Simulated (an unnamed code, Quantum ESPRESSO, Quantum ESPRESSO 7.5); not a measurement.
**Cr(100), 5 layers against a metal electrode**

How does the Fermi level of Cr(100), 5 layers move as charge is added against a counter-electrode?

Main program and level: Quantum ESPRESSO 7.5; plane-wave DFT, PBE, GBRV ultrasoft pseudopotentials (geometry by the unnamed code with PAW datasets; geometry under PBE).

The experiments to compare with:

For Cr (polycrystalline sample, no single face), “Anisotropic work function of elemental crystals” (2019, arxiv:1902.07811) quotes earlier work: work function, loosely compared (polycrystalline sample, no single face) 4.5 eV.

## Step 1: The structure

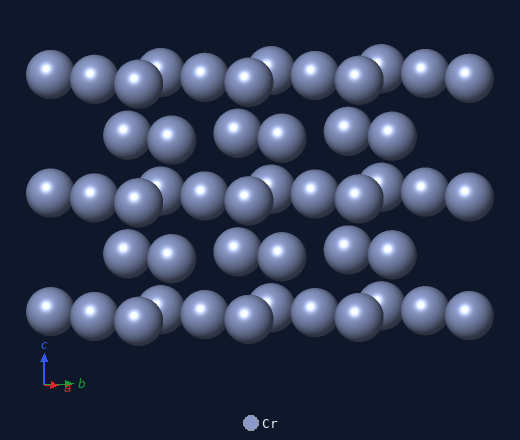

The cell as given, from the side, with the c axis up (chromium light blue). 2×3×1 cells are drawn. Some periodic images of atoms are drawn too.

The cell holds 5 atoms: 5 Cr. Cell: a = 2.880 Å, b = 2.880 Å, c = 20.760 Å, α = 90.0°, β = 90.0°, γ = 90.0°. It derives from Cr. Vacuum lies along c.

## Step 2: Geometry from the unnamed code

The geometry comes first, from a plane-wave PAW code, so that the later runs on this slab share one structure.

File input.yaml:

```yaml
crystal:
  lattice:
    - [2.88, 0.0, 0.0]
    - [0.0, 2.88, 0.0]
    - [0.0, 0.0, 20.76]
  atoms:
    - { symbol: Cr, position: [0.0, 0.0, 0.3612716763], spin: 2.0 }
    - { symbol: Cr, position: [0.5, 0.5, 0.4306358382], spin: -2.0 }
    - { symbol: Cr, position: [0.0, 0.0, 0.5], spin: 2.0 }
    - { symbol: Cr, position: [0.5, 0.5, 0.5693641618], spin: -2.0 }
    - { symbol: Cr, position: [0.0, 0.0, 0.6387283237], spin: 2.0 }
magnetization:
  spin_polarized: true
kpoints:
  mp_grid: { grid: [8, 8, 1] }
hamiltonian:
  xc: pbe
scf:
  occupations: { method: fermi_dirac, width: 0.1 }
  convergence: { dr2_threshold: 1.0e-08 }
efield:
  axis: 3
  dipole_correction: true
  ramp_position: 0.97
  ramp_width: 0.04
relax:
  f_tol: 0.01
  constraints: [{ sites: [0, 1, 2] }]
output:
  write_potential: true
  write_density: true
  volumetric_format: npy
```

On the command line:

```console
$ dft run input.yaml --threads 4 --pin off --max-ram 8192MiB --backend cpu --events-out ev --progress --plain --runs-dir out
```

Numbers of over 12 decimals in the logs are rounded to 6 here.

What it wrote:

```text
Engine: dft, aarch64-unknown-linux-gnu
Pseudopotentials: kind: paw
Pseudopotential: Cr, paw, valence charge 14, recommended cutoff 420 eV (normal), Cr.paw
Functional definition: PBE
  parameter kappa = 0.804
  parameter beta = 0.066725
  exchange = pbe_x(kappa = kappa, mu = beta*pi^2/3)
  correlation = pbe_c(beta = beta)
Crystal: 5 atoms, lattice volume = 172.192 Å³
Basis set: ecut = 420 eV, 3345 PW (Γ), exchange–correlation on 40×40×288 points (8 copies of the dense FFT grid, shifted against one another)
Bands: 48, of which v1, the nominal top of the filled ones, is band 35 counted from 1 (34 counted from 0)
Symmetry: 8 space group operations
k-points: 15 of 64
Non-local potential: Cr, projectors of the file, l = 0: 3, l = 1: 2, l = 2: 3, l = 3: 1
PAW form: soft (Blöchl's): semilocal exchange-correlation on the pseudo side does not see the compensation charge
PAW one-centre angular grid: Cr, 590 points (default); XC on 64 Gauss nodes
Initial density: superposition of atomic densities (neutral atoms: chi_scale 0, normalization atom)
Starting moments: Σ|m| = 10 μB on 5 of 5 sites
Initial wavefunctions: pseudopotential atomic-orbital guess
Functional: x = pbe(κ = 0.804, μ = 0.219515), c = pbe(β = 0.066725)
SCF iter   1: F=—  HF=-16894.775745 eV  |F-HF|=—  |Δ(HF+E_count)|=         —  Δρ=6.56e-2 (↑5.88e-2 ↓6.56e-2)  dr2=3.31e1  dr2_m=4.82e-1  M=2.566 μB ∫|m|=7.899 μB  β_m=1.00  ethr=3.10e-3  p=0.000 e·Å  D=1.39e-6 V/Å  ΔV_dip=-0.00 eV  dr2_dipole=1.95e-7  V_vac-E_F(+/−)=6.15/6.15 eV  ⟨swp⟩=9.4  Hψ=6665  notcnv=0
Mixer restart at iter 1: flushing history
efield: sawtooth ramp at fractional position 0.9700 (set: `efield.ramp_position`, or a place that a band, a saddle search or an elastic batch's reference lends), width 0.0400; the density the first Hamiltonian is built on has a dipole p = 0.000 e·Å; the dipole correction subtracts the counter field D = 1.39e-6 V/Å, which shifts the + side's vacuum level by -0.00 eV against the − side's; the planar-averaged density in the ramp window peaks in size at 2.6e-6 e/Å³
preconditioner: auto → LDOS  [metal: Δε(μ)=0.014 eV  Ē_g=4.712 eV  σ=0.100 eV  W_gap=0.04  n_scr=34 (ndim 8)  ℏωp=15.5 eV  f_vac=0.552  D(μ)=4.27/eV (n_scr^D=12)]
spin=Collinear: LDOS preconditioning applied to the charge; magnetization (m = ρ↑ − ρ↓) channel mixes plain (no charge-response kernel on spin).
SCF iter   2: F=—  HF=-16885.985982 eV  |F-HF|=—  |Δ(HF+E_count)|=    8.79e0  Δρ=2.65e-2 (↑1.82e-2 ↓2.65e-2)  dr2=5.42e0  dr2_m=1.66e-1  M=2.828 μB ∫|m|=8.597 μB  β_m=0.35  ethr=3.10e-3  p=-0.000 e·Å  D=-7.98e-6 V/Å  ΔV_dip=0.00 eV  dr2_dipole=2.53e-6  V_vac-E_F(+/−)=5.21/5.21 eV  ⟨swp⟩=3.2  Hψ=3693  notcnv=0
density mixer auto → msr1: a metal under ldos (density of states about μ 2.51 of a free-electron gas's, 34 screened modes)
SCF iter   3: F=—  HF=-16885.123554 eV  |F-HF|=—  |Δ(HF+E_count)|=   8.62e-1  Δρ=1.69e-2 (↑1.35e-2 ↓1.69e-2)  dr2=5.10e-1  dr2_m=2.55e-1  M=3.045 μB ∫|m|=8.902 μB  β_m=0.60  ethr=3.10e-3  p=-0.000 e·Å  D=-5.56e-5 V/Å  ΔV_dip=0.00 eV  dr2_dipole=2.76e-8  V_vac-E_F(+/−)=4.51/4.51 eV  ⟨swp⟩=2.3  Hψ=2450  notcnv=0
SCF iter   4: F=—  HF=-16885.308007 eV  |F-HF|=—  |Δ(HF+E_count)|=   1.84e-1  Δρ=7.32e-3 (↑6.82e-3 ↓7.32e-3)  dr2=2.19e-2  dr2_m=7.42e-2  M=3.382 μB ∫|m|=9.204 μB  β_m=0.80  ethr=7.28e-4  p=-0.000 e·Å  D=-6.21e-5 V/Å  ΔV_dip=0.00 eV  dr2_dipole=6.11e-6  V_vac-E_F(+/−)=4.00/4.00 eV  ⟨swp⟩=3.1  Hψ=2487  notcnv=0
SCF iter   5: F=—  HF=-16885.627789 eV  |F-HF|=—  |Δ(HF+E_count)|=         —  Δρ=2.05e-2 (↑2.05e-2 ↓1.45e-2)  dr2=1.18e-1  dr2_m=4.66e-1  M=4.025 μB ∫|m|=10.617 μB  β_m=0.80  ethr=3.12e-5  p=0.000 e·Å  D=1.01e-5 V/Å  ΔV_dip=-0.00 eV  dr2_dipole=3.40e-6  V_vac-E_F(+/−)=3.83/3.83 eV  ⟨swp⟩=3.0  Hψ=3365  notcnv=0
SCF iter   6: F=—  HF=-16885.539646 eV  |F-HF|=—  |Δ(HF+E_count)|=   8.81e-2  Δρ=7.13e-3 (↑5.11e-3 ↓7.13e-3)  dr2=1.10e-1  dr2_m=3.72e-2  M=4.177 μB ∫|m|=11.144 μB  β_m=0.79  ethr=3.12e-5  p=0.000 e·Å  D=7.58e-5 V/Å  ΔV_dip=-0.00 eV  dr2_dipole=1.74e-5  V_vac-E_F(+/−)=3.55/3.55 eV  ⟨swp⟩=2.8  Hψ=3195  notcnv=0
SCF iter   7: F=—  HF=-16885.529676 eV  |F-HF|=—  |Δ(HF+E_count)|=   9.97e-3  Δρ=3.60e-3 (↑3.60e-3 ↓1.52e-3)  dr2=1.23e-2  dr2_m=8.61e-3  M=4.073 μB ∫|m|=10.841 μB  β_m=0.76  ethr=3.12e-5  p=0.000 e·Å  D=3.92e-5 V/Å  ΔV_dip=-0.00 eV  dr2_dipole=4.29e-8  V_vac-E_F(+/−)=3.69/3.69 eV  ⟨swp⟩=2.3  Hψ=3022  notcnv=0  defer=1
SCF iter   8: F=—  HF=-16885.527042 eV  |F-HF|=—  |Δ(HF+E_count)|=   2.63e-3  Δρ=1.17e-3 (↑1.17e-3 ↓8.50e-4)  dr2=1.12e-3  dr2_m=1.42e-3  M=4.071 μB ∫|m|=10.803 μB  β_m=0.75  ethr=1.76e-5  p=0.000 e·Å  D=1.67e-5 V/Å  ΔV_dip=-0.00 eV  dr2_dipole=2.46e-9  V_vac-E_F(+/−)=3.72/3.72 eV  ⟨swp⟩=3.0  Hψ=3207  notcnv=0  defer=1
SCF iter   9: F=—  HF=-16885.526840 eV  |F-HF|=—  |Δ(HF+E_count)|=   2.02e-4  Δρ=3.07e-4 (↑3.07e-4 ↓2.31e-4)  dr2=1.02e-4  dr2_m=8.99e-5  M=4.076 μB ∫|m|=10.825 μB  β_m=0.87  ethr=1.60e-6  p=0.000 e·Å  D=8.73e-6 V/Å  ΔV_dip=-0.00 eV  dr2_dipole=1.47e-8  V_vac-E_F(+/−)=3.70/3.70 eV  ⟨swp⟩=2.2  Hψ=1992  notcnv=0  defer=1
SCF iter  10: F=—  HF=-16885.526868 eV  |F-HF|=—  |Δ(HF+E_count)|=   2.85e-5  Δρ=1.54e-4 (↑1.54e-4 ↓5.62e-5)  dr2=4.82e-5  dr2_m=9.91e-6  M=4.081 μB ∫|m|=10.841 μB  β_m=0.69  ethr=1.46e-7  p=0.000 e·Å  D=5.01e-6 V/Å  ΔV_dip=-0.00 eV  dr2_dipole=1.49e-9  V_vac-E_F(+/−)=3.70/3.70 eV  ⟨swp⟩=2.6  Hψ=2600  notcnv=0  defer=1
SCF iter  11: F=—  HF=-16885.526861 eV  |F-HF|=—  |Δ(HF+E_count)|=   7.22e-6  Δρ=7.69e-5 (↑6.99e-5 ↓7.69e-5)  dr2=3.43e-6  dr2_m=7.49e-6  M=4.081 μB ∫|m|=10.843 μB  β_m=0.78  ethr=6.89e-8  p=0.000 e·Å  D=4.80e-6 V/Å  ΔV_dip=-0.00 eV  dr2_dipole=3.00e-10  V_vac-E_F(+/−)=3.70/3.70 eV  ⟨swp⟩=2.5  Hψ=2266  notcnv=0  defer=1
SCF iter  12: F=—  HF=-16885.526861 eV  |F-HF|=—  |Δ(HF+E_count)|=   9.86e-8  Δρ=1.86e-5 (↑1.86e-5 ↓1.71e-5)  dr2=3.88e-7  dr2_m=4.15e-7  M=4.081 μB ∫|m|=10.844 μB  β_m=0.89  ethr=4.90e-9  p=0.000 e·Å  D=4.07e-6 V/Å  ΔV_dip=-0.00 eV  dr2_dipole=1.76e-13  V_vac-E_F(+/−)=3.70/3.70 eV  ⟨swp⟩=3.9  Hψ=3065  notcnv=0  defer=1
SCF iter  13: F=—  HF=-16885.526861 eV  |F-HF|=—  |Δ(HF+E_count)|=   1.73e-7  Δρ=6.75e-6 (↑6.43e-6 ↓6.75e-6)  dr2=1.58e-7  dr2_m=4.08e-8  M=4.081 μB ∫|m|=10.845 μB  β_m=0.75  ethr=5.54e-10  p=0.000 e·Å  D=3.79e-6 V/Å  ΔV_dip=-0.00 eV  dr2_dipole=2.77e-13  V_vac-E_F(+/−)=3.70/3.70 eV  ⟨swp⟩=3.3  Hψ=3014  notcnv=0  defer=1
[...]
efield: sawtooth ramp at fractional position 0.9700 (set: `efield.ramp_position`, or a place that a band, a saddle search or an elastic batch's reference lends), width 0.0400; the density the first Hamiltonian is built on has a dipole p = -0.000 e·Å; the dipole correction subtracts the counter field D = -3.50e-4 V/Å, which shifts the + side's vacuum level by +0.01 eV against the − side's; the planar-averaged density in the ramp window peaks in size at 1.1e-5 e/Å³
preconditioner: auto → LDOS  [metal: Δε(μ)=0.079 eV  Ē_g=3.873 eV  σ=0.100 eV  W_gap=0.19  n_scr=10 (ndim 8)  ℏωp=15.5 eV  f_vac=0.564  D(μ)=3.34/eV (n_scr^D=12)]
spin=Collinear: LDOS preconditioning applied to the charge; magnetization (m = ρ↑ − ρ↓) channel mixes plain (no charge-response kernel on spin).
SCF iter   2: F=—  HF=-16885.549120 eV  |F-HF|=—  |Δ(HF+E_count)|=   1.53e-5  Δρ=1.92e-4 (↑1.92e-4 ↓1.87e-4)  dr2=1.85e-4  dr2_m=2.70e-5  M=3.998 μB ∫|m|=10.530 μB  β_m=0.41  ethr=5.85e-7  p=-0.000 e·Å  D=-3.66e-4 V/Å  ΔV_dip=0.01 eV  dr2_dipole=5.06e-5  V_vac-E_F(+/−)=3.70/3.69 eV  ⟨swp⟩=1.8  Hψ=1861  notcnv=0  defer=1
density mixer auto → msr1: a metal under ldos (density of states about μ 2.12 of a free-electron gas's, 34 screened modes)
SCF iter   3: F=—  HF=-16885.549066 eV  |F-HF|=—  |Δ(HF+E_count)|=   5.47e-5  Δρ=1.24e-4 (↑1.17e-4 ↓1.24e-4)  dr2=3.79e-5  dr2_m=1.90e-5  M=3.998 μB ∫|m|=10.534 μB  β_m=0.61  ethr=2.64e-7  p=-0.000 e·Å  D=-4.03e-4 V/Å  ΔV_dip=0.01 eV  dr2_dipole=1.34e-5  V_vac-E_F(+/−)=3.70/3.69 eV  ⟨swp⟩=2.0  Hψ=1866  notcnv=0  defer=1
SCF iter   4: F=—  HF=-16885.549097 eV  |F-HF|=—  |Δ(HF+E_count)|=   3.15e-5  Δρ=7.89e-5 (↑7.89e-5 ↓4.15e-5)  dr2=3.62e-6  dr2_m=5.02e-6  M=3.996 μB ∫|m|=10.526 μB  β_m=0.65  ethr=5.41e-8  p=-0.000 e·Å  D=-3.95e-4 V/Å  ΔV_dip=0.01 eV  dr2_dipole=8.24e-9  V_vac-E_F(+/−)=3.70/3.69 eV  ⟨swp⟩=2.0  Hψ=2457  notcnv=0  defer=1
SCF iter   5: F=—  HF=-16885.549098 eV  |F-HF|=—  |Δ(HF+E_count)|=   5.71e-7  Δρ=3.27e-5 (↑2.56e-5 ↓3.27e-5)  dr2=1.55e-6  dr2_m=1.06e-6  M=3.996 μB ∫|m|=10.523 μB  β_m=0.70  ethr=5.17e-9  p=-0.000 e·Å  D=-3.88e-4 V/Å  ΔV_dip=0.01 eV  dr2_dipole=2.71e-8  V_vac-E_F(+/−)=3.70/3.69 eV  ⟨swp⟩=3.0  Hψ=2809  notcnv=0  defer=1
SCF iter   6: F=—  HF=-16885.549099 eV  |F-HF|=—  |Δ(HF+E_count)|=   1.32e-6  Δρ=1.31e-5 (↑1.31e-5 ↓6.37e-6)  dr2=1.02e-6  dr2_m=4.73e-8  M=3.996 μB ∫|m|=10.523 μB  β_m=0.59  ethr=2.21e-9  p=-0.000 e·Å  D=-3.60e-4 V/Å  ΔV_dip=0.01 eV  dr2_dipole=1.47e-7  V_vac-E_F(+/−)=3.70/3.69 eV  ⟨swp⟩=2.7  Hψ=2600  notcnv=0  defer=1
SCF iter   7: F=—  HF=-16885.549099 eV  |F-HF|=—  |Δ(HF+E_count)|=   1.04e-7  Δρ=5.25e-6 (↑3.88e-6 ↓5.25e-6)  dr2=1.42e-7  dr2_m=2.04e-8  M=3.996 μB ∫|m|=10.522 μB  β_m=0.61  ethr=1.46e-9  p=-0.000 e·Å  D=-3.53e-4 V/Å  ΔV_dip=0.01 eV  dr2_dipole=2.55e-8  V_vac-E_F(+/−)=3.70/3.69 eV  ⟨swp⟩=2.0  Hψ=1926  notcnv=0  defer=1
SCF iter   8: F=—  HF=-16885.549099 eV  |F-HF|=—  |Δ(HF+E_count)|=   4.56e-8  Δρ=1.89e-6 (↑1.89e-6 ↓1.16e-6)  dr2=6.00e-9  dr2_m=2.63e-9  M=3.996 μB ∫|m|=10.522 μB  β_m=0.71  ethr=2.03e-10  p=-0.000 e·Å  D=-3.45e-4 V/Å  ΔV_dip=0.01 eV  dr2_dipole=4.26e-10  V_vac-E_F(+/−)=3.70/3.69 eV  ⟨swp⟩=2.7  Hψ=2360  notcnv=0  defer=1
SCF iter   9: F=—  HF=-16885.549099 eV  |F-HF|=—  |Δ(HF+E_count)|=   4.34e-9  Δρ=1.16e-6 (↑9.09e-7 ↓1.16e-6)  dr2=1.14e-8  dr2_m=6.26e-10  M=3.996 μB ∫|m|=10.522 μB  β_m=0.77  ethr=8.57e-12  p=-0.000 e·Å  D=-3.41e-4 V/Å  ΔV_dip=0.01 eV  dr2_dipole=1.47e-9  V_vac-E_F(+/−)=3.70/3.69 eV  ⟨swp⟩=3.1  Hψ=3062  notcnv=0  defer=1
SCF iter  10: F=-16885.549099 eV  HF=-16885.549099 eV  |F-HF|=2.60e-9  |Δ(HF+E_count)|=  4.87e-10  Δρ=6.84e-7 (↑6.84e-7 ↓4.79e-7)  dr2=2.33e-9  dr2_m=7.81e-11  M=3.996 μB ∫|m|=10.522 μB  ethr=8.57e-12  p=-0.000 e·Å  D=-3.38e-4 V/Å  ΔV_dip=0.01 eV  dr2_dipole=9.68e-11  V_vac-E_F(+/−)=3.70/3.69 eV  ⟨swp⟩=5.7  Hψ=7803  notcnv=0
SCF 5 converged in 10 iterations: F = -16885.549099 eV  dr2 = 2.33e-9
relax step   5: F+E_penalty+E_count = -16885.54909893 eV  Δ(F+E_penalty+E_count) = -1.078e-4 eV  max|allowed force component| = 5.398e-4 eV/Å  Δτ_max = 0.0062 Å  (10 SCF iters, accepted)
NSCF: frozen V_eff on 15 k-points
the band table was solved once a step of the walk had ended and its energy, with any forces and stress, was formed, with the checks that follow a solve (6046 applications of the Hamiltonian). They found nothing against the state; the energy, forces and stress were not computed again (output.eigenvalues in the input reference)
WARN: The output density's exchange-correlation potential varies sharply where the density is thin. Do not read a vacuum level from v_tot or v_xc, or from such a field of the output density. On a cell that repeats whose density bears no net charge and no dipole along the vacuum's axis use v_es (v_loc + v_h of the components); under efield.dipole_correction with no amplitude use v_es + v_field, which holds any externa [...]
SCF converged after 10 iterations
Magnetization: 3.9960 μB (36.9980 up, 33.0020 down)
Absolute magnetization: 10.5218 μB (∫|ρ↑−ρ↓|, with the PAW one-centre terms)
Spin contamination: 1.7832 ħ² per cell (⟨S²⟩ above its minimum at these occupations)
Per-site moments (μB) at R_I (Å): [(2.606789, 1.028838), (-1.543349, 1.028838), (1.292661, 1.028838), (-1.439576, 1.007117), (2.394890, 1.007117)]
Free energy (F): -16885.549099 eV
Harris-Foulkes:  -16885.549099 eV  (|F-HF|=2.60e-9)
Internal energy: -16885.434107 eV  (E = F + TS)
E sigma→0 (E₀):  -16885.491603 eV
Entropy (-TS):   -0.114992 eV (-22.998 meV/atom)
Fermi energy:    4.234977 eV
Dipole field:    D = -0.000352 V/Å  (p = -0.000335 e·Å, saw-weighted, corrected)
Work function:   Φ+ = 3.6989 eV   Φ− = 3.6916 eV
Levels:          The Fermi level and band energies are counted from a zero that moves with the ramp; work functions are not
--- Per-component energies (eV) ---
  E_band       = -1763.547768
  E_kinetic    = 1711.559571
  E_local      = -86265.515727  (includes V_loc(G=0)·N_el)
  E_nonlocal   = 404.639228
  E_hartree    = 42240.676554
  E_xc         = -694.865461
  E_vxc        = -885.938624  (∫ρ·V_xc dr)
  E_paw        = -5983.267425  (= ΣΔE_a)
  E_vpaw       = -1209.649409  (= ΣTr[D̂ρ^β])
  E_aug_tail   = 0.001875  (compensation charges beyond the density's cutoff)
  E_efield     = 0.000000  (sawtooth field / dipole correction)
  E_vefield    = 0.005004  (∫n·V_field dr)
  E_ewald      = 31701.337278
  E_smearing   = -0.114992  (= −TS)
  E_closure    = 0.000000  (closes the sum)
  Σ components = -16885.549099   (vs F -16885.549099, Δ=0.00e0)
--- Forces (eV/Å), atoms counted from 1 ---
  atom   1  Cr     0.00000000    -0.00000000     0.43808560
  atom   2  Cr    -0.00000000     0.00000000    -0.38119573
  atom   3  Cr    -0.00000000    -0.00000000    -0.05782625
  atom   4  Cr     0.00000000     0.00000000     0.00041722
  atom   5  Cr     0.00000000     0.00000000     0.00053980
  max |Σ_I F_I| component: 2.06e-5 eV/Å
--- Band table (eV; the first three rows and the last of 30) ---
  k-point 0 ↑: bands = [... 31 lower, 3.3154, 3.3436, 3.3436, 3.3630, 3.3630, 3.5359, 3.8824, 4.2058, ... 9 higher]
  k-point 1 ↑: bands = [... 31 lower, 3.1041, 3.2872, 3.3671, 3.6051, 3.6846, 3.8540, 3.9259, 3.9714, ... 9 higher]
  k-point 2 ↑: bands = [... 31 lower, 2.7674, 3.2015, 3.2416, 3.2879, 3.7383, 3.9675, 4.1883, 4.5271, ... 9 higher]
  k-point 14 ↓: bands = [... 31 lower, 4.1224, 4.1224, 5.2020, 5.2288, 5.4437, 5.4908, 5.7872, 6.3222, ... 9 higher]
--- Relaxed structure (5 steps of the walk, 5 accepted, 0 SCFs on fresh bases) ---
  F+E_penalty+E_count = -16885.54909893 eV   max|allowed force component| = 5.398e-4 eV/Å
  atoms:
    - { symbol: Cr, position: [0.0, 0.0, 0.3612716763] }
    - { symbol: Cr, position: [0.500000, 0.500000, 0.430636] }
    - { symbol: Cr, position: [0.0, 0.0, 0.5] }
    - { symbol: Cr, position: [0.500000, 0.500000, 0.571080] }
    - { symbol: Cr, position: [-3.8879896789692874e-18, 0.0, 0.635952] }
```

The job ended after 34 s (4 threads of Arm Neoverse V2, shared host; peak memory 0.58 GiB).

The steps of the relaxation:

| step | energy less that of the first step (eV) | largest force component (eV/Å) |
| --- | --- | --- |
| 1 | 0.0000 | 0.5111 |
| 2 | -0.0149 | 0.3254 |
| 3 | -0.0219 | 0.0662 |
| 4 | -0.0221 | 0.0256 |
| 5 | -0.0222 | 0.0005 |

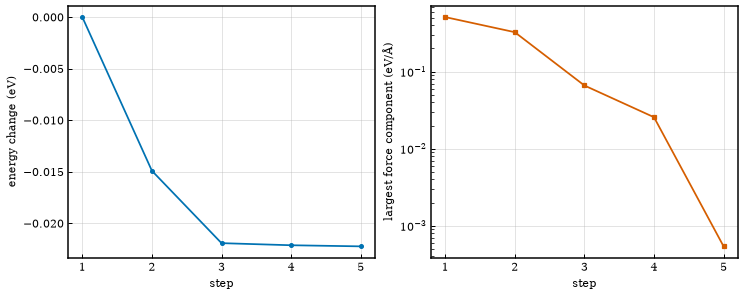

Energy and largest force along the relaxation.

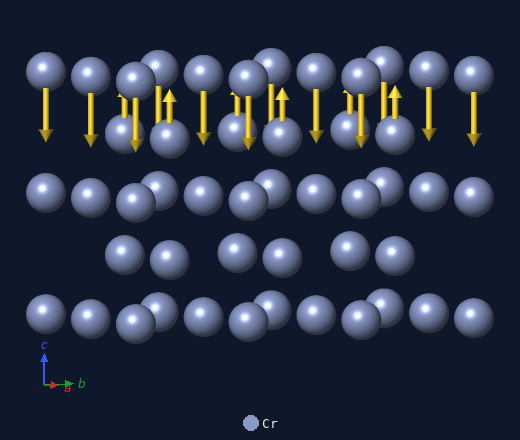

Displacements in the relaxation, exaggerated; the longest in the cell stands for 0.06 Å. 2×3×1 cells are drawn. Some periodic images of atoms are drawn too.

The atoms that moved most (Å):

| atom | dx | dy | dz | length |
| --- | --- | --- | --- | --- |
| Cr5 | 0.000 | 0.000 | -0.058 | 0.058 |
| Cr4 | 0.000 | 0.000 | 0.036 | 0.036 |

The relaxation lowers the energy by 4 meV an atom. Held were the atoms numbered 1, 2 and 3; the forces quoted are those on the free ones.

Read from the output:

| Item | Value |
| --- | --- |
| free energy | -16885.5491 eV |
| energy at zero smearing | -16885.4916 eV |
| smearing term TS | 0.1150 eV |
| Fermi energy | 4.235 eV |
| magnetization | 3.996 μB |
| absolute magnetization | 10.52 μB |
| site moments | 2.607, -1.543, 1.293, -1.440, 2.395 μB |
| symmetry operations | 8 |
| work function of the upper face | 3.699 eV |
| work function of the lower face | 3.692 eV |
| dipole along the normal | -3.35e-4 e·Å |

[end of part 1 of 8]

[Logs are printed without paths, hosts, clocks, repeated set-up lines and the standing remarks that a program may print on its own settings, such as how far it seeks lower states.]

[Hosts, paths, dates, database ids (printed as entryN), source tags and the programs' standing remarks are cut or masked in the printed files.]

[Maps of the electrostatic potential energy from the unnamed code leave out the sawtooth potential of an applied field or a dipole correction, so their vacuum need not be flat; planar profiles and work functions include it.]
